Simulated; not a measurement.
# The energy per atom of HfFe2 (Fd-3m)

A reference phase for chemical potentials: HfFe2 (Fd-3m).

Calculated with an electronic-structure code; plane-wave PAW DFT, r2SCAN; relaxation of a reference phase for chemical potentials; PAW set soft_1.

### Step 1. Starting point

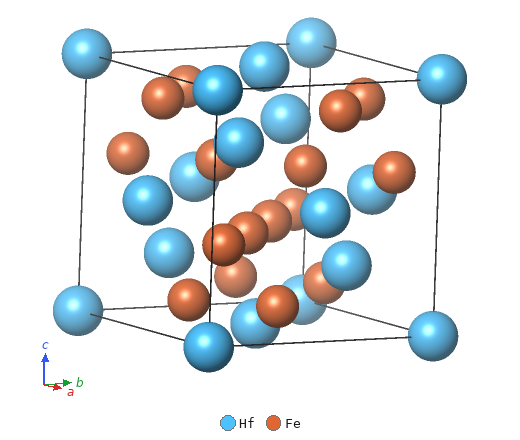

The cell as given, slightly off an axis (hafnium blue, iron orange). This picture shows the conventional cell, with its axes. Some periodic images of atoms are drawn too.

### Step 2. Reference phase

Lattice and positions are set free, within the symmetry that the program keeps.

r2scan/input.yaml

```yaml
crystal:
  lattice:
    - [0.0, 3.509411, 3.509411]
    - [3.509411, 0.0, 3.509411]
    - [3.509411, 3.509411, 0.0]
  atoms:
    - { symbol: Hf, position: [0.5, 0.5, 0.5] }
    - { symbol: Hf, position: [0.75, 0.75, 0.75] }
    - { symbol: Fe, position: [0.125, 0.125, 0.125], spin: 4.0 }
    - { symbol: Fe, position: [0.625, 0.125, 0.125], spin: 4.0 }
    - { symbol: Fe, position: [0.125, 0.625, 0.125], spin: 4.0 }
    - { symbol: Fe, position: [0.125, 0.125, 0.625], spin: 4.0 }
magnetization:
  spin_polarized: true
basis:
  ecutwfc: 500
  xc_grid: 2
hamiltonian:
  xc: r2scan
  pseudopotentials: { kind: paw, paw: { folder: soft_1 } }
kpoints:
  mp_grid: { grid: [10, 10, 10] }
scf:
  occupations: { method: fermi_dirac, width: 0.05 }
  max_iter: 150
output:
  forces: true
  stress: true
relax:
  f_tol: 0.01
  max_steps: 60
  cell: {}
checkpoint:
  write: "../r2scan.run"
  compress: false
  write_wavefunctions: false
  write_every: 100000
```

Launch:

```
$ dft run input.yaml --threads 4 --pin off --max-ram 6594MiB --backend cpu --events-out ev --progress --plain --runs-dir out
```

Numbers of over 12 decimals in the logs are rounded to 6 here.

Output:

```text
[... repeated set-up lines and file paths are left out, and long positions are rounded to six places ...]
Engine: dft, aarch64-unknown-linux-gnu
Pseudopotentials: kind: paw
Pseudopotential: Hf, paw, valence charge 26, recommended cutoff 500 eV (meta_gga), soft_1/Hf.paw
Pseudopotential: Fe, paw, valence charge 16, recommended cutoff 500 eV (meta_gga), soft_1/Fe.paw
Functional definition: r2SCAN
  parameter k0 = 0.174
  parameter k1 = 0.065
  parameter a1 = 4.9479
  exchange = r2scan_x(k0 = k0, k1 = k1, a1 = a1)
  correlation = r2scan_c
Crystal: 6 atoms, lattice volume = 86.444 Å³
Basis set: ecut = 500 eV, 2133 PW (Γ), exchange–correlation on 80×80×80 points (8 copies of the dense FFT grid, shifted against one another)
Bands: 80, of which v1, the nominal top of the filled ones, is band 58 counted from 1 (57 counted from 0)
Symmetry: 48 space group operations
Space group: Fd-3m (ITA 227), of the structure as read, at distance tolerance 4.4e-5 Å
Magnetic group: BNS 227.128 (UNI 1630), of the structure as read, at distance tolerance 4.4e-5 Å
k-points: 47 of 1000
Non-local potential: Hf, projectors of the file, l = 0: 3, l = 1: 2, l = 2: 2, l = 3: 3
Non-local potential: Fe, projectors of the file, l = 0: 3, l = 1: 2, l = 2: 3, l = 3: 1
PAW form: soft (Blöchl's): semilocal exchange-correlation on the pseudo side does not see the compensation charge
PAW frozen core: Hf, regenerated for the run's functional (the file was generated under x = pbe(κ = 0.804, μ = 0.219515), c = pbe(β = 0.066725))
PAW frozen core: Fe, regenerated for the run's functional (the file was generated under x = pbe(κ = 0.804, μ = 0.219515), c = pbe(β = 0.066725))
PAW one-centre angular grid: Hf, 974 points (default); XC on 224 Gauss nodes
PAW one-centre angular grid: Fe, 590 points (default); XC on 160 Gauss nodes
Initial density: superposition of atomic densities (chi_scale 0.1, normalization cell)
Starting moments: Σ|m| = 16 μB on 4 of 6 sites
Initial wavefunctions: pseudopotential atomic-orbital guess
Functional: x = r2scan, c = r2scan; τ floored in thin density (d = 2e-4 eV/Å³)
SCF iter   1: F=—  HF=-49408.555734 eV  |F-HF|=—  |Δ(HF+E_count)|=         —  Δρ=7.91e-2 (↑7.91e-2 ↓3.65e-2)  dr2=4.31e0  dr2_τ=9.41e-2  dr2_m=1.74e0  M=10.436 μB ∫|m|=14.268 μB  β_m=0.86  ethr=3.10e-3  ⟨swp⟩=5.6  Hψ=24178  notcnv=0  defer=14
Mixer restart at iter 1: flushing history
preconditioner: auto → Kerker (q_TF=auto, 2.865 Å⁻¹)  [metal: Δε(μ)=0.009 eV  Ē_g=15.709 eV  σ=0.050 eV  W_gap=0.04  n_scr=26 (ndim 8)  ℏωp=35.7 eV  f_vac=0.000  D(μ)=7.45/eV (n_scr^D=88)]
spin=Collinear: Kerker preconditioning applied to the charge; magnetization (m = ρ↑ − ρ↓) channel mixes plain (no charge-response kernel on spin).
SCF iter   2: F=—  HF=-49408.982629 eV  |F-HF|=—  |Δ(HF+E_count)|=   4.27e-1  Δρ=2.64e-2 (↑2.64e-2 ↓2.23e-2)  dr2=1.69e0  dr2_τ=1.37e-2  dr2_m=2.26e-1  M=8.902 μB ∫|m|=14.375 μB  β_m=1.00  ethr=3.10e-3  ⟨swp⟩=2.5  Hψ=11586  notcnv=0  defer=887  κ⁻¹=1.0e0(r=1)
SCF iter   3: F=—  HF=-49410.250687 eV  |F-HF|=—  |Δ(HF+E_count)|=    1.27e0  Δρ=1.76e-2 (↑1.38e-2 ↓1.76e-2)  dr2=1.77e0  dr2_τ=3.42e-3  dr2_m=3.80e-2  M=8.058 μB ∫|m|=14.303 μB  β_m=1.00  ethr=1.46e-3  ⟨swp⟩=2.2  Hψ=9006  notcnv=0  defer=902  κ⁻¹=1.6e-2(r=2)
SCF iter   4: F=—  HF=-49411.527518 eV  |F-HF|=—  |Δ(HF+E_count)|=    1.28e0  Δρ=1.38e-2 (↑1.13e-2 ↓1.38e-2)  dr2=1.40e0  dr2_τ=1.74e-3  dr2_m=1.63e-2  M=7.945 μB ∫|m|=13.880 μB  β_m=1.00  ethr=1.46e-3  ⟨swp⟩=2.5  Hψ=9527  notcnv=0  defer=933  κ⁻¹=7.7e-3(r=3)
SCF iter   5: F=—  HF=-49412.271301 eV  |F-HF|=—  |Δ(HF+E_count)|=   7.44e-1  Δρ=1.25e-2 (↑1.25e-2 ↓1.22e-2)  dr2=1.47e-1  dr2_τ=3.23e-3  dr2_m=8.46e-2  M=7.290 μB ∫|m|=11.688 μB  β_m=1.00  ethr=1.20e-3  ⟨swp⟩=3.1  Hψ=13780  notcnv=0  defer=911  κ⁻¹=2.6e-3(r=4)
SCF iter   6: F=—  HF=-49412.266559 eV  |F-HF|=—  |Δ(HF+E_count)|=         —  Δρ=6.05e-3 (↑6.05e-3 ↓6.04e-3)  dr2=7.59e-2  dr2_τ=9.59e-4  dr2_m=3.73e-3  M=7.358 μB ∫|m|=11.669 μB  β_m=1.00  ethr=1.27e-4  ⟨swp⟩=2.7  Hψ=14629  notcnv=0  defer=901
Mixer restart at iter 6: flushing history
SCF iter   7: F=—  HF=-49412.389260 eV  |F-HF|=—  |Δ(HF+E_count)|=   1.23e-1  Δρ=5.68e-3 (↑4.39e-3 ↓5.68e-3)  dr2=3.06e-2  dr2_τ=8.82e-4  dr2_m=3.76e-3  M=7.323 μB ∫|m|=11.862 μB  β_m=1.00  ethr=6.54e-5  ⟨swp⟩=2.6  Hψ=12288  notcnv=0  defer=901  κ⁻¹=1.0e0(r=1)
SCF iter   8: F=—  HF=-49412.521163 eV  |F-HF|=—  |Δ(HF+E_count)|=   1.32e-1  Δρ=5.08e-3 (↑3.08e-3 ↓5.08e-3)  dr2=3.04e-2  dr2_τ=5.70e-4  dr2_m=2.08e-3  M=7.326 μB ∫|m|=12.046 μB  β_m=1.00  ethr=2.64e-5  ⟨swp⟩=2.6  Hψ=14525  notcnv=0  defer=901  κ⁻¹=1.8e-2(r=2)
SCF iter   9: F=—  HF=-49412.598292 eV  |F-HF|=—  |Δ(HF+E_count)|=   7.71e-2  Δρ=3.84e-3 (↑2.43e-3 ↓3.84e-3)  dr2=2.12e-2  dr2_τ=2.76e-4  dr2_m=1.10e-3  M=7.364 μB ∫|m|=12.097 μB  β_m=1.00  ethr=2.62e-5  ⟨swp⟩=2.3  Hψ=9630  notcnv=0  defer=901  κ⁻¹=6.4e-3(r=3)
SCF iter  10: F=—  HF=-49412.692966 eV  |F-HF|=—  |Δ(HF+E_count)|=   9.47e-2  Δρ=1.54e-3 (↑1.54e-3 ↓8.05e-4)  dr2=3.08e-3  dr2_τ=2.72e-5  dr2_m=3.26e-4  M=7.421 μB ∫|m|=12.229 μB  β_m=1.00  ethr=1.83e-5  ⟨swp⟩=2.9  Hψ=14657  notcnv=0  defer=901  κ⁻¹=1.4e-3(r=4)
SCF iter  11: F=—  HF=-49412.692334 eV  |F-HF|=—  |Δ(HF+E_count)|=   6.32e-4  Δρ=7.73e-4 (↑7.73e-4 ↓6.46e-4)  dr2=1.81e-3  dr2_τ=9.37e-6  dr2_m=4.82e-5  M=7.403 μB ∫|m|=12.267 μB  β_m=1.00  ethr=2.66e-6  ⟨swp⟩=1.8  Hψ=8557  notcnv=0  defer=901  κ⁻¹=1.2e-3(r=5)
SCF iter  12: F=—  HF=-49412.692232 eV  |F-HF|=—  |Δ(HF+E_count)|=   1.02e-4  Δρ=4.41e-4 (↑2.84e-4 ↓4.41e-4)  dr2=3.34e-4  dr2_τ=2.20e-6  dr2_m=9.70e-6  M=7.385 μB ∫|m|=12.304 μB  β_m=1.00  ethr=1.56e-6  ⟨swp⟩=2.0  Hψ=12477  notcnv=0  defer=901  κ⁻¹=4.5e-4(r=6)
SCF iter  13: F=—  HF=-49412.692354 eV  |F-HF|=—  |Δ(HF+E_count)|=   1.22e-4  Δρ=1.77e-4 (↑1.77e-4 ↓1.05e-4)  dr2=3.92e-5  dr2_τ=3.45e-7  dr2_m=4.03e-6  M=7.380 μB ∫|m|=12.317 μB  β_m=1.00  ethr=2.88e-7  ⟨swp⟩=2.0  Hψ=11007  notcnv=0  defer=901  κ⁻¹=1.4e-4(r=7)
SCF iter  14: F=—  HF=-49412.692252 eV  |F-HF|=—  |Δ(HF+E_count)|=   1.02e-4  Δρ=7.71e-5 (↑7.71e-5 ↓7.66e-5)  dr2=1.13e-5  dr2_τ=1.80e-7  dr2_m=5.81e-7  M=7.384 μB ∫|m|=12.308 μB  β_m=1.00  ethr=3.38e-8  ⟨swp⟩=2.1  Hψ=12996  notcnv=0  defer=901  κ⁻¹=1.9e-5(r=8)
SCF iter  15: F=—  HF=-49412.692251 eV  |F-HF|=—  |Δ(HF+E_count)|=   1.14e-6  Δρ=5.18e-5 (↑4.59e-5 ↓5.18e-5)  dr2=8.40e-6  dr2_τ=6.78e-8  dr2_m=6.95e-8  M=7.387 μB ∫|m|=12.300 μB  β_m=1.00  ethr=9.72e-9  ⟨swp⟩=2.0  Hψ=13036  notcnv=0  defer=901  κ⁻¹=1.5e-5(r=8)
[...]
SCF iter   1: F=—  HF=-49412.691840 eV  |F-HF|=—  |Δ(HF+E_count)|=         —  Δρ=3.74e-4 (↑3.74e-4 ↓2.45e-4)  dr2=8.32e-6  dr2_τ=4.28e-8  dr2_m=3.98e-6  M=7.413 μB ∫|m|=12.382 μB  β_m=1.00  ethr=1.67e-8  ⟨swp⟩=4.1  Hψ=52308  notcnv=0
SCF iter   2: F=—  HF=-49412.692991 eV  |F-HF|=—  |Δ(HF+E_count)|=   1.15e-3  Δρ=2.16e-4 (↑2.16e-4 ↓2.16e-4)  dr2=3.11e-6  dr2_τ=1.16e-5  dr2_m=4.16e-8  M=7.413 μB ∫|m|=12.382 μB  β_m=1.00  ethr=7.17e-9  ⟨swp⟩=2.0  Hψ=10383  notcnv=0  κ⁻¹=1.0e0(r=1)
SCF iter   3: F=—  HF=-49412.693264 eV  |F-HF|=—  |Δ(HF+E_count)|=   2.73e-4  Δρ=1.63e-4 (↑1.63e-4 ↓1.63e-4)  dr2=1.80e-6  dr2_τ=6.58e-6  dr2_m=1.08e-8  M=7.413 μB ∫|m|=12.382 μB  β_m=1.00  ethr=2.68e-9  ⟨swp⟩=2.0  Hψ=9434  notcnv=0  κ⁻¹=4.7e-2(r=2)
SCF iter   4: F=—  HF=-49412.693614 eV  |F-HF|=—  |Δ(HF+E_count)|=   3.51e-4  Δρ=2.39e-5 (↑2.39e-5 ↓2.28e-5)  dr2=6.99e-8  dr2_τ=1.27e-7  dr2_m=1.74e-8  M=7.413 μB ∫|m|=12.382 μB  β_m=1.00  ethr=1.55e-9  ⟨swp⟩=2.0  Hψ=12924  notcnv=0  κ⁻¹=5.9e-3(r=3)
SCF iter   5: F=—  HF=-49412.693621 eV  |F-HF|=—  |Δ(HF+E_count)|=   6.75e-6  Δρ=5.95e-6 (↑5.09e-6 ↓5.95e-6)  dr2=4.02e-8  dr2_τ=3.44e-9  dr2_m=4.53e-9  M=7.413 μB ∫|m|=12.382 μB  β_m=1.00  ethr=6.02e-11  ⟨swp⟩=2.0  Hψ=12998  notcnv=0  κ⁻¹=1.3e-3(r=4)
SCF iter   6: F=—  HF=-49412.693621 eV  |F-HF|=—  |Δ(HF+E_count)|=   1.61e-7  Δρ=6.88e-6 (↑5.98e-6 ↓6.88e-6)  dr2=4.09e-8  dr2_τ=7.13e-9  dr2_m=2.84e-9  M=7.413 μB ∫|m|=12.382 μB  β_m=1.00  ethr=3.46e-11  ⟨swp⟩=1.0  Hψ=7523  notcnv=0  κ⁻¹=3.4e-5(r=5)
SCF iter   7: F=—  HF=-49412.693621 eV  |F-HF|=—  |Δ(HF+E_count)|=   2.45e-7  Δρ=5.72e-6 (↑4.90e-6 ↓5.72e-6)  dr2=4.36e-8  dr2_τ=4.96e-9  dr2_m=1.77e-9  M=7.414 μB ∫|m|=12.383 μB  β_m=1.00  ethr=3.46e-11  ⟨swp⟩=2.0  Hψ=9300  notcnv=0  κ⁻¹=1.9e-6(r=6)
SCF iter   8: F=—  HF=-49412.693621 eV  |F-HF|=—  |Δ(HF+E_count)|=   9.42e-9  Δρ=5.87e-6 (↑4.90e-6 ↓5.87e-6)  dr2=4.90e-8  dr2_τ=4.94e-9  dr2_m=1.86e-9  M=7.414 μB ∫|m|=12.383 μB  β_m=1.00  ethr=3.46e-11  ⟨swp⟩=1.0  Hψ=7520  notcnv=0  κ⁻¹=1.8e-6(r=7)
SCF iter   9: F=—  HF=-49412.693622 eV  |F-HF|=—  |Δ(HF+E_count)|=   3.97e-7  Δρ=1.79e-6 (↑1.27e-6 ↓1.79e-6)  dr2=3.78e-9  dr2_τ=2.83e-10  dr2_m=3.04e-10  M=7.414 μB ∫|m|=12.383 μB  β_m=1.00  ethr=3.46e-11  ⟨swp⟩=2.0  Hψ=12840  notcnv=0  κ⁻¹=3.2e-7(r=8)
SCF iter  10: F=—  HF=-49412.693622 eV  |F-HF|=—  |Δ(HF+E_count)|=   5.09e-9  Δρ=8.64e-7 (↑7.11e-7 ↓8.64e-7)  dr2=1.04e-9  dr2_τ=3.96e-11  dr2_m=3.74e-11  M=7.414 μB ∫|m|=12.383 μB  β_m=1.00  ethr=3.26e-12  ⟨swp⟩=2.0  Hψ=12992  notcnv=0  κ⁻¹=8.9e-7(r=8)
SCF iter  11: F=—  HF=-49412.693622 eV  |F-HF|=—  |Δ(HF+E_count)|=   2.12e-9  Δρ=4.66e-7 (↑4.66e-7 ↓4.49e-7)  dr2=6.26e-10  dr2_τ=1.21e-11  dr2_m=1.81e-11  M=7.414 μB ∫|m|=12.383 μB  β_m=1.00  ethr=1.00e-12  ⟨swp⟩=2.0  Hψ=12940  notcnv=0  κ⁻¹=5.7e-7(r=8)
SCF iter  12: F=—  HF=-49412.693622 eV  |F-HF|=—  |Δ(HF+E_count)|=   3.16e-9  Δρ=2.08e-7 (↑1.56e-7 ↓2.08e-7)  dr2=1.02e-10  dr2_τ=1.22e-12  dr2_m=2.83e-12  M=7.414 μB ∫|m|=12.383 μB  β_m=1.00  ethr=1.00e-12  ⟨swp⟩=2.0  Hψ=11198  notcnv=0  κ⁻¹=1.7e-5(r=8)
SCF iter  13: F=—  HF=-49412.693622 eV  |F-HF|=—  |Δ(HF+E_count)|=  9.02e-10  Δρ=1.24e-7 (↑8.74e-8 ↓1.24e-7)  dr2=2.61e-11  dr2_τ=4.72e-13  dr2_m=2.90e-12  M=7.414 μB ∫|m|=12.383 μB  β_m=1.00  ethr=1.00e-12  ⟨swp⟩=2.0  Hψ=9077  notcnv=0  κ⁻¹=2.4e-5(r=8)
SCF iter  14: F=—  HF=-49412.693622 eV  |F-HF|=—  |Δ(HF+E_count)|=  1.16e-10  Δρ=5.57e-8 (↑5.57e-8 ↓4.06e-8)  dr2=3.37e-12  dr2_τ=9.40e-14  dr2_m=5.01e-13  M=7.414 μB ∫|m|=12.383 μB  β_m=1.00  ethr=1.00e-12  ⟨swp⟩=1.1  Hψ=7543  notcnv=0  κ⁻¹=9.9e-6(r=8)
SCF iter  15: F=—  HF=-49412.693622 eV  |F-HF|=—  |Δ(HF+E_count)|=    0.00e0  Δρ=5.14e-8 (↑3.28e-8 ↓5.14e-8)  dr2=3.99e-12  dr2_τ=5.81e-14  dr2_m=1.57e-13  M=7.414 μB ∫|m|=12.383 μB  β_m=1.00  ethr=1.00e-12  ⟨swp⟩=1.0  Hψ=7520  notcnv=0  κ⁻¹=1.2e-5(r=8)
SCF iter  16: F=—  HF=-49412.693622 eV  |F-HF|=—  |Δ(HF+E_count)|=  3.64e-11  Δρ=3.25e-8 (↑3.22e-8 ↓3.25e-8)  dr2=2.80e-12  dr2_τ=2.39e-14  dr2_m=2.72e-14  M=7.414 μB ∫|m|=12.383 μB  β_m=1.00  ethr=1.00e-12  ⟨swp⟩=1.0  Hψ=7520  notcnv=0  κ⁻¹=1.0e-6(r=8)
SCF iter  17: F=-49412.693622 eV  HF=-49412.693622 eV  |F-HF|=7.28e-12  |Δ(HF+E_count)|=  7.28e-12  Δρ=1.87e-8 (↑1.87e-8 ↓1.34e-8)  dr2=4.19e-13  dr2_τ=1.38e-14  dr2_m=5.70e-14  M=7.414 μB ∫|m|=12.383 μB  ethr=1.00e-12  ⟨swp⟩=3.4  Hψ=26182  notcnv=0
SCF 4 converged in 17 iterations: F = -49412.693622 eV  dr2 = 4.19e-13
relax step   4: F+E_penalty+E_count = -49412.69362166 eV  Δ(F+E_penalty+E_count) = -3.568e-4 eV  max|allowed force component| = 2.741e-18 eV/Å  Δτ_max = 0.0000 Å  P = +0.002 GPa  Ω = 86.946 Å³  stress off target by 2.43e-3 GPa  SCF on the basis re-selected at this cell (its energy is not comparable with the rows above)  (17 SCF iters)
basis re-selected at this cell: Δ(F+E_penalty+E_count) = -3.568e-4 eV, ΔP = +0.005 GPa vs the last step (what re-selecting the basis moved, of the pressure what is left beyond the Pulay correction that the steps carried, after the strain that the cell walked [...]
SCF converged after 17 iterations
Stability not checked: this state was not tested for a lower state beside it, because the mixer in use, unlike msr1, does not test its closes by its own steps (another_mixer; see scf.mixing.algorithm and scf.lower_state_search)
Magnetization: 7.4137 μB (61.7068 up, 54.2932 down)
Absolute magnetization: 12.3921 μB (∫|ρ↑−ρ↓|, with the PAW one-centre terms)
Spin contamination: 1.5469 ħ² per cell (⟨S²⟩ above its minimum at these occupations)
Per-site moments (μB) at R_I (Å): [(-0.569461, 1.202636), (-0.569461, 1.202636), (2.465172, 1.025612), [... 3 left out ...]
Free energy (F): -49412.693622 eV
Harris-Foulkes:  -49412.693622 eV  (|F-HF|=7.28e-12)
Internal energy: -49412.670094 eV  (E = F + TS)
E sigma→0 (E₀):  -49412.681858 eV
Entropy (-TS):   -0.023527 eV (-3.921 meV/atom)
Fermi energy:    18.990491 eV
--- Per-component energies (eV) ---
  E_band       = -913.642919
  E_kinetic    = 2139.073379
  E_local      = -20513.049678  (includes V_loc(G=0)·N_el)
  E_nonlocal   = 1273.516478
  E_hartree    = 9409.332286
  E_xc         = -928.787199
  E_vxc        = -1192.104210  (∫ρ·V_xc dr)
  E_paw        = -21014.737638  (= ΣΔE_a)
  E_vpaw       = -1513.110199  (= ΣTr[D̂ρ^β])
  E_aug_tail   = -0.004352  (compensation charges beyond the density's cutoff)
  E_vtau       = 73.371052  (kinetic-family band-sum trace: ∫τ·v_τ [+ j·A + Jᵃ·Aᵃ] dr)
  E_ewald      = -19777.498582
  E_core_change = -0.514788  (= ΣΔE_core)
  E_smearing   = -0.023527  (= −TS)
  E_closure    = -0.000000  (closes the sum)
  Σ components = -49412.693622   (vs F -49412.693622, Δ=0.00e0)
--- Forces (eV/Å), atoms counted from 1 ---
  atom   1  Hf     0.00000000    -0.00000000     0.00000000
  atom   2  Hf    -0.00000000     0.00000000    -0.00000000
  atom   3  Fe     0.00000000    -0.00000000    -0.00000000
  atom   4  Fe     0.00000000    -0.00000000    -0.00000000
  atom   5  Fe     0.00000000    -0.00000000    -0.00000000
  atom   6  Fe     0.00000000     0.00000000    -0.00000000
  max |Σ_I F_I| component: 2.26e-18 eV/Å
--- Stress (GPa, compression-positive) ---
        0.002426      -0.000000       0.000000
        0.000000       0.002426       0.000000
        0.000000       0.000000       0.002426
  P = ⅓ Tr σ = 0.0024 GPa (0.024 kbar)
--- Relaxed structure (3 steps of the walk, 3 accepted, 1 SCFs on fresh bases) ---
  F+E_penalty+E_count = -49412.69362166 eV   max|allowed force component| = 2.741e-18 eV/Å   (the final SCF, on the basis selected at the relaxed cell)
  cell:  # Å, volume = 86.9465 Å³
    - [0, 3.516203, 3.516203]
    - [3.516203, 0, 3.516203]
    - [3.516203, 3.516203, 0]
  atoms:
    - { symbol: Hf, position: [0.5, 0.5, 0.5] }
    - { symbol: Hf, position: [0.750000, 0.750000, 0.750000] }
    - { symbol: Fe, position: [0.125, 0.125, 0.125] }
    - { symbol: Fe, position: [0.625000, 0.125, 0.125] }
    - { symbol: Fe, position: [0.125, 0.625000, 0.125] }
    - { symbol: Fe, position: [0.125, 0.125, 0.625000] }
```

Elapsed: 2.3 min, on 4 threads of Arm Neoverse V1, shared host; peak memory 1 GiB; 9 min of CPU time.

Step by step:

| step | energy less that of the first step (eV) | largest force component (eV/Å) | pressure (GPa) | volume (Å³) |
| --- | --- | --- | --- | --- |
| 1 | 0.0000 | 0.0000 | 0.90 | 86.44 |
| 2 | -0.0010 | 0.0000 | -0.10 | 87.00 |
| 3 | -0.0010 | 0.0000 | 0.00 | 86.95 |
| 4* | -0.0014 | 0.0000 | 0.00 | 86.95 |

Relaxation steps marked * repeat the geometry before them on a plane-wave basis chosen anew for their cell, so energy and pressure can jump there.

The run keeps the 48 symmetry operations that it works with, so distortions that break them were not tested.

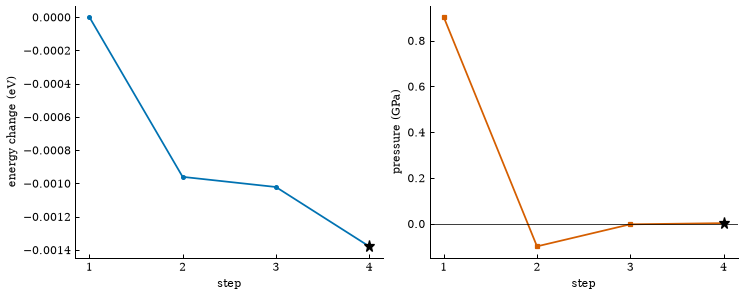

Energy and pressure along the relaxation. Stars mark steps on a basis chosen anew.

```csv
"conventional cell, symmetrised",before,after,change
a (Å),7.019,7.032,+0.2 %
b (Å),7.019,7.032,+0.2 %
c (Å),7.019,7.032,+0.2 %
volume (Å³/atom),14.41,14.49,+0.6 %
```

Final coordinates:

```xyz
6
Lattice="0.0000 3.5162 3.5162 3.5162 0.0000 3.5162 3.5162 3.5162 0.0000" Properties=species:S:1:pos:R:3 pbc="T T T"
Hf    3.5162    3.5162    3.5162
Hf    5.2743    5.2743    5.2743
Fe    0.8791    0.8791    0.8791
Fe    0.8791    2.6372    2.6372
Fe    2.6372    0.8791    2.6372
Fe    2.6372    2.6372    0.8791
```

Numbers from this step:

| Quantity | Value |
| --- | --- |
| total moment | 7.414 μB |
| integral of the absolute spin density | 12.39 μB |
| site moments | -0.5695, -0.5695, 2.465, 2.465, 2.465, 2.465 μB |
| spin contamination | 1.547 |
| energy per atom on the program's zero | -8235.4470 eV |

Site moment by atom:

```
atom  site moment (μB)
 Hf1             -0.57
 Hf2             -0.57
 Fe3              2.47
 Fe4              2.47
 Fe5              2.47
 Fe6              2.47
```

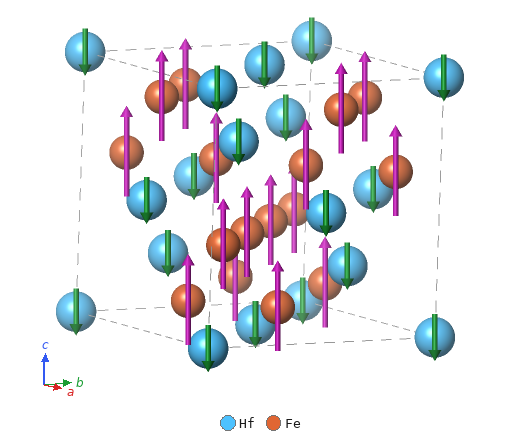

Site moment as arrows, the longest 2.47 μB. Up and down stand for the sign. Arrows give size and sign along the axis of quantisation, drawn up and down the page. Each arrow also spans its atom, so small moments look longer than they are. The two directions have two colours. Some periodic images of atoms are drawn too.

The relaxation ends with a pressure of 0.00 GPa.

### Step 3. Summary of results

```
formation energy from Hf (hcp) and Fe (bcc) : -0.258 eV/atom
volume per atom, start and end              : 14.41 and 14.49 Å³
cell vectors at the end, lengths            : 4.973, 4.973, 4.973 Å
total moment per atom                       : 1.24 μB
```

The cell grew by 0.6 % in volume. The energy per atom is on the program's own zero and has a meaning only in differences between runs alike. One magnetic start was tried, so a lower magnetic order may exist.

[Logs are printed without paths, hosts, clocks, repeated set-up lines and the standing remarks that a program may print on its own settings, such as how far it seeks lower states.]

[Elemental Th, Pa, Ac and Ra were run at their measured lattice, without relaxation.]

[Hosts, paths, dates, database ids (printed as entryN), source tags and the programs' standing remarks are cut or masked in the printed files.]
